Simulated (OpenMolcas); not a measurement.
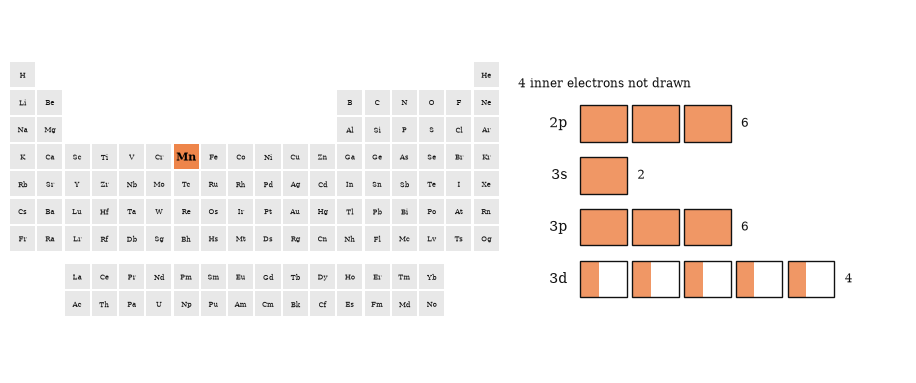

Figure 1. Left, the place of manganese in the periodic table; right, the outer shells of the leading configuration of the lowest level: a box for each of the 2l + 1 orbitals, shaded by the share of the shell that is filled, with the electron count at the right.

**Multiconfigurational calculation for Mn³⁺ (part 1 of 2)**

- system: Mn³⁺, among 5 point charges of −2.5 e at 2.12 Å, trigonal bipyramid (D3h), axial distortion 1.07, whose field is part of the energies.
- method: state-averaged CASSCF, active space 4 electrons in the shell 3d, basis ANO-RCC-VTZP, DKH2 scalar Hamiltonian, spin-orbit coupling by RASSI with atomic mean-field integrals (OpenMolcas)

**Input file**
```
&GATEWAY
Coord
1

Mn 0.0 0.0 0.0
Basis=ANO-RCC-VTZP
Group=NoSym
NoMove
AngMom=0.0 0.0 0.0
AMFI
XField
5 Angstrom 0
2.120000 0.000000 0.000000 -2.500000
-1.060000 1.835974 0.000000 -2.500000
-1.060000 -1.835974 0.000000 -2.500000
0.000000 0.000000 2.268400 -2.500000
0.000000 0.000000 -2.268400 -2.500000
&SEWARD
&RASSCF
FileOrb=start.orb
Symmetry=1
Spin=5
nActEl=4 0 0
Inactive=9
Ras2=5
CIRoot=5 5 1
SDav=5
CIMx=300
Iter=120 100
PrWF=0.3
OrbListing=Nothing
MaxOrb=0
>>> COPY $Project.JobIph JOB001
&RASSCF
FileOrb=start.orb
Symmetry=1
Spin=3
nActEl=4 0 0
Inactive=9
Ras2=5
CIRoot=45 45 1
SDav=45
CIMx=300
Iter=120 100
PrWF=0.3
OrbListing=Nothing
MaxOrb=0
>>> COPY $Project.JobIph JOB002
&RASSCF
FileOrb=start.orb
Symmetry=1
Spin=1
nActEl=4 0 0
Inactive=9
Ras2=5
CIRoot=50 50 1
SDav=50
CIMx=300
Iter=120 100
PrWF=0.3
OrbListing=Nothing
MaxOrb=0
>>> COPY $Project.JobIph JOB003
&RASSI
NrOfJobIphs=3 5 45 50
1 2 3 4 5
1 2 3 4 5 6 7 8 9 10 11 12 13 14 15 16 17 18 19 20 21 22 23 24 25 26 27
28 29 30 31 32 33 34 35 36 37 38 39 40 41 42 43 44 45
1 2 3 4 5 6 7 8 9 10 11 12 13 14 15 16 17 18 19 20 21 22 23 24 25 26 27
28 29 30 31 32 33 34 35 36 37 38 39 40 41 42 43 44 45 46 47 48 49 50
IphNames
JOB001
JOB002
JOB003
EJob
SpinOrbit
DIPRint=1.0
SOCoupling=1000.0
Subsets=2
Property=9
'ANGMOM' 1 'ANGMOM' 2 'ANGMOM' 3 'MLTPL  1' 1 'MLTPL  1' 2 'MLTPL  1' 3
'AMFI' 1 'AMFI' 2 'AMFI' 3
SOProperty=3
'ANGMOM' 1 'ANGMOM' 2 'ANGMOM' 3
```

The file start.orb holds starting orbitals from an earlier step. A driver script formed the levels outside the program, from RASSI's spin-orbit matrix and the active-space energies, averaged over the components of each term or state.

Hardware: 1 CPU thread, shared host.

**Output (extracts)**
```
--- SEWARD ---
Basis set label: MN.ANO-RCC...6S5P3D2F1G.

      Electronic valence basis set:
      ------------------
      Associated Effective Charge  25.000000 au
      Associated Actual Charge     25.000000 au
      Nuclear Model: Point charge

      Shell  nPrim  nBasis  Cartesian Spherical Contaminant
         s      21       6        X
         p      15       5        X
         d      10       3                 X
         f       6       2                 X
         g       4       1                 X
                  Relativistic Douglas-Kroll-Hess integrals:
                    - DKH order of Hamiltonian: 2
                    - DKH order of Properties : 0
                  Atomic mean-field integrals
--- RASSCF ---
Wave function specifications:
      -----------------------------

      Number of closed shell electrons          18
      Number of electrons in active shells       4
      Max number of holes in RAS1 space          0
      Max nr of electrons in RAS3 space          0
      Number of inactive orbitals                9
      Number of active orbitals                  5
      Number of secondary orbitals              45
      Spin quantum number                      2.0
      State symmetry                             1
Orbital specifications:
      -----------------------

      Symmetry species                           1
                                                 a
      Frozen orbitals                            0
      Inactive orbitals                          9
      Active orbitals                            5
      RAS1 orbitals                              0
      RAS2 orbitals                              5
      RAS3 orbitals                              0
      Secondary orbitals                        45
      Deleted orbitals                           0
      Number of basis functions                 59
      Number of CSFs                             5
      Number of root(s) required                 5
      Iter CI   SX   CI       RASSCF       Energy    max ROT     max BLB   max BLB  Level Ln srch  Step   QN
          iter iter root      energy       change     param      element    value   shift minimum  type update
 Nr of preliminary CI iterations:   1
      Total energies have been shifted. Add                -1000.00 au
        1   1   13    0  -164.33904874    0.00E+00  -1.88E-01*   9  23 1 -3.34E-01*  0.00   0.00    SX    NO
        2   1   14    0  -164.49935798   -1.60E-01* -5.11E-02    8  22 1  2.24E-01*  0.26   0.00    SX    NO
        3   1   13    0  -164.52303118   -2.37E-02*  2.71E-02    9  23 1 -8.40E-02*  0.13   0.00    SX    NO
        4   1   13    0  -164.52709148   -4.06E-03* -1.45E-02    7  21 1  4.42E-02*  0.19   0.00    SX    NO
        5   1   13    0  -164.52817555   -1.08E-03*  4.96E-03    7  21 1 -2.13E-02*  0.16   0.67    QN   YES
        6   1   10    0  -164.52852486   -3.49E-04* -2.35E-04    9  23 1 -3.89E-04*  0.17   1.01    QN   YES
        7   1    9    0  -164.52852502   -1.63E-07* -1.02E-04    7  14 1  4.00E-05   0.17   0.82    QN   YES
        8   1    7    0  -164.52852504   -1.69E-08* -4.03E-05    7  21 1  1.61E-05   0.17   0.93    QN   YES
        9   1    7    0  -164.52852504   -6.91E-10  -1.27E-05   12  16 1 -5.76E-06   0.17   0.73    QN   YES
      Convergence after  9 iterations
       10   1    7    0  -164.52852504   -2.21E-10  -1.27E-05    7  14 1  1.71E-06   0.17   0.73    QN   YES
      Natural orbitals and occupation numbers for root  1
      sym 1:   1.000000   1.000000   0.000000   1.000000   1.000000
      Natural orbitals and occupation numbers for root  2
      sym 1:   1.000000   1.000000   1.000000   1.000000  -0.000000
      Natural orbitals and occupation numbers for root  3
      sym 1:  -0.000000   1.000000   1.000000   1.000000   1.000000
::    RASSCF root number  1 Total energy:  -1164.53682375
::    RASSCF root number  2 Total energy:  -1164.52732919
::    RASSCF root number  3 Total energy:  -1164.52732919
::    RASSCF root number  4 Total energy:  -1164.52557153
::    RASSCF root number  5 Total energy:  -1164.52557153
--- RASSCF ---
Wave function specifications:
      -----------------------------

      Number of closed shell electrons          18
      Number of electrons in active shells       4
      Max number of holes in RAS1 space          0
      Max nr of electrons in RAS3 space          0
      Number of inactive orbitals                9
      Number of active orbitals                  5
      Number of secondary orbitals              45
      Spin quantum number                      1.0
      State symmetry                             1
Orbital specifications:
      -----------------------

      Symmetry species                           1
                                                 a
      Frozen orbitals                            0
      Inactive orbitals                          9
      Active orbitals                            5
      RAS1 orbitals                              0
      RAS2 orbitals                              5
      RAS3 orbitals                              0
      Secondary orbitals                        45
      Deleted orbitals                           0
      Number of basis functions                 59
      Number of CSFs                            45
      Number of root(s) required                45
      Iter CI   SX   CI       RASSCF       Energy    max ROT     max BLB   max BLB  Level Ln srch  Step   QN
          iter iter root      energy       change     param      element    value   shift minimum  type update
 Nr of preliminary CI iterations:   1
      Total energies have been shifted. Add                -1000.00 au
        1   1   13    0  -164.36476662    0.00E+00   1.68E-02   11  28 1 -1.69E-02*  0.16   0.00    SX    NO
        2   1   13    0  -164.36575353   -9.87E-04* -4.33E-03    7  22 1 -1.73E-02*  0.14   0.00    SX    NO
        3   1   12    0  -164.36587236   -1.19E-04* -2.57E-03    7  22 1  6.01E-03*  0.15   0.00    SX    NO
        4   1   12    0  -164.36590033   -2.80E-05*  1.20E-03    7  22 1 -3.77E-03*  0.15   0.00    SX    NO
        5   1   11    0  -164.36590767   -7.34E-06* -4.24E-04    7  22 1  1.85E-03*  0.15   0.66    QN   YES
        6   1    7    0  -164.36591042   -2.75E-06* -8.26E-06    6  17 1  1.39E-05   0.15   1.00    QN   YES
        7   1    5    0  -164.36591042   -4.71E-10  -4.75E-06    6  17 1  3.93E-06   0.15   1.16    QN   YES
      Convergence after  7 iterations
        8   1    5    0  -164.36591042   -2.34E-11  -4.75E-06   12  16 1 -7.62E-07   0.15   1.16    QN   YES
      Natural orbitals and occupation numbers for root  1
      sym 1:   0.703782   1.240642   0.111153   1.240642   0.703782
      Natural orbitals and occupation numbers for root  2
      sym 1:   0.704492   1.239471   0.112074   1.239471   0.704492
      Natural orbitals and occupation numbers for root  3
      sym 1:   0.868995   0.998496   0.261959   1.001500   0.869051
::    RASSCF root number  1 Total energy:  -1164.42928279
::    RASSCF root number  2 Total energy:  -1164.42919799
::    RASSCF root number  3 Total energy:  -1164.42768793
::    RASSCF root number  4 Total energy:  -1164.42768793
::    RASSCF root number  5 Total energy:  -1164.42342433
::    RASSCF root number  6 Total energy:  -1164.42342433
::    RASSCF root number  7 Total energy:  -1164.42190106
::    RASSCF root number  8 Total energy:  -1164.42190106
::    RASSCF root number  9 Total energy:  -1164.42041357
::    RASSCF root number 10 Total energy:  -1164.41926216
::    RASSCF root number 11 Total energy:  -1164.41926216
::    RASSCF root number 12 Total energy:  -1164.41436832
::    RASSCF root number 13 Total energy:  -1164.41100291
::    RASSCF root number 14 Total energy:  -1164.41100291
::    RASSCF root number 15 Total energy:  -1164.40866454
::    RASSCF root number 16 Total energy:  -1164.40866454
::    RASSCF root number 17 Total energy:  -1164.40508505
::    RASSCF root number 18 Total energy:  -1164.40508505
::    RASSCF root number 19 Total energy:  -1164.40377501
::    RASSCF root number 20 Total energy:  -1164.40368473
::    RASSCF root number 21 Total energy:  -1164.39969582
::    RASSCF root number 22 Total energy:  -1164.39718195
::    RASSCF root number 23 Total energy:  -1164.39661904
::    RASSCF root number 24 Total energy:  -1164.39661904
::    RASSCF root number 25 Total energy:  -1164.39484359
::    RASSCF root number 26 Total energy:  -1164.39484359
::    RASSCF root number 27 Total energy:  -1164.39201464
::    RASSCF root number 28 Total energy:  -1164.39201464
::    RASSCF root number 29 Total energy:  -1164.38823453
::    RASSCF root number 30 Total energy:  -1164.38812598
--- RASSCF ---
Wave function specifications:
      -----------------------------

      Number of closed shell electrons          18
      Number of electrons in active shells       4
      Max number of holes in RAS1 space          0
      Max nr of electrons in RAS3 space          0
      Number of inactive orbitals                9
      Number of active orbitals                  5
      Number of secondary orbitals              45
      Spin quantum number                      0.0
      State symmetry                             1
Orbital specifications:
      -----------------------

      Symmetry species                           1
                                                 a
      Frozen orbitals                            0
      Inactive orbitals                          9
      Active orbitals                            5
      RAS1 orbitals                              0
      RAS2 orbitals                              5
      RAS3 orbitals                              0
      Secondary orbitals                        45
      Deleted orbitals                           0
      Number of basis functions                 59
      Number of CSFs                            50
      Number of root(s) required                50
      Iter CI   SX   CI       RASSCF       Energy    max ROT     max BLB   max BLB  Level Ln srch  Step   QN
          iter iter root      energy       change     param      element    value   shift minimum  type update
 Nr of preliminary CI iterations:   1
      Total energies have been shifted. Add                -1000.00 au
        1   1   12    0  -164.28517974    0.00E+00   7.84E-03   12  29 1 -7.73E-03*  0.15   0.00    SX    NO
        2   1   12    0  -164.28543133   -2.52E-04*  2.00E-03    8  21 1 -8.81E-03*  0.14   0.00    SX    NO
        3   1   12    0  -164.28546186   -3.05E-05*  1.19E-03    8  21 1  3.20E-03*  0.14   0.00    SX    NO
        4   1   11    0  -164.28546934   -7.48E-06*  5.77E-04    8  21 1 -2.00E-03*  0.14   0.00    SX    NO
        5   1   10    0  -164.28547139   -2.05E-06*  2.06E-04    8  21 1  1.01E-03*  0.14   0.65    QN   YES
        6   1    5    0  -164.28547220   -8.07E-07*  1.86E-06    6  17 1  7.18E-06   0.14   1.00    QN   YES
        7   1    3    0  -164.28547220   -9.00E-11   3.00E-07    6  17 1  1.80E-06   0.14   1.22    QN   YES
      Convergence after  7 iterations
        8   1    3    0  -164.28547220   -3.87E-12   3.00E-07    9  26 1 -1.36E-07   0.14   1.22    QN   YES
      Natural orbitals and occupation numbers for root  1
      sym 1:   0.999571   1.000374   0.000110   1.000374   0.999571
      Natural orbitals and occupation numbers for root  2
      sym 1:   0.999999   1.000000   0.000002   1.000000   0.999999
      Natural orbitals and occupation numbers for root  3
      sym 1:   0.172951   1.334452   0.579072   1.334452   0.579072
::    RASSCF root number  1 Total energy:  -1164.37804801
::    RASSCF root number  2 Total energy:  -1164.37804625
::    RASSCF root number  3 Total energy:  -1164.37654705
::    RASSCF root number  4 Total energy:  -1164.37459043
::    RASSCF root number  5 Total energy:  -1164.37459043
::    RASSCF root number  6 Total energy:  -1164.37190582
::    RASSCF root number  7 Total energy:  -1164.37186836
::    RASSCF root number  8 Total energy:  -1164.36970222
::    RASSCF root number  9 Total energy:  -1164.36970222
::    RASSCF root number 10 Total energy:  -1164.36833087
::    RASSCF root number 11 Total energy:  -1164.36833087
::    RASSCF root number 12 Total energy:  -1164.36617326
::    RASSCF root number 13 Total energy:  -1164.36617326
::    RASSCF root number 14 Total energy:  -1164.36504892
::    RASSCF root number 15 Total energy:  -1164.36504892
::    RASSCF root number 16 Total energy:  -1164.36181468
::    RASSCF root number 17 Total energy:  -1164.36170484
::    RASSCF root number 18 Total energy:  -1164.35692743
::    RASSCF root number 19 Total energy:  -1164.35692743
::    RASSCF root number 20 Total energy:  -1164.35595834
::    RASSCF root number 21 Total energy:  -1164.35014208
::    RASSCF root number 22 Total energy:  -1164.35014208
::    RASSCF root number 23 Total energy:  -1164.33091532
::    RASSCF root number 24 Total energy:  -1164.32490611
::    RASSCF root number 25 Total energy:  -1164.32247422
::    RASSCF root number 26 Total energy:  -1164.32247422
::    RASSCF root number 27 Total energy:  -1164.31402948
::    RASSCF root number 28 Total energy:  -1164.31402948
::    RASSCF root number 29 Total energy:  -1164.29055059
::    RASSCF root number 30 Total energy:  -1164.29044158
```

(Continued in part 2.) Outcome of the run: converged.

The OpenMolcas run behind this took 35 s of wall time on one thread (processor not recorded).
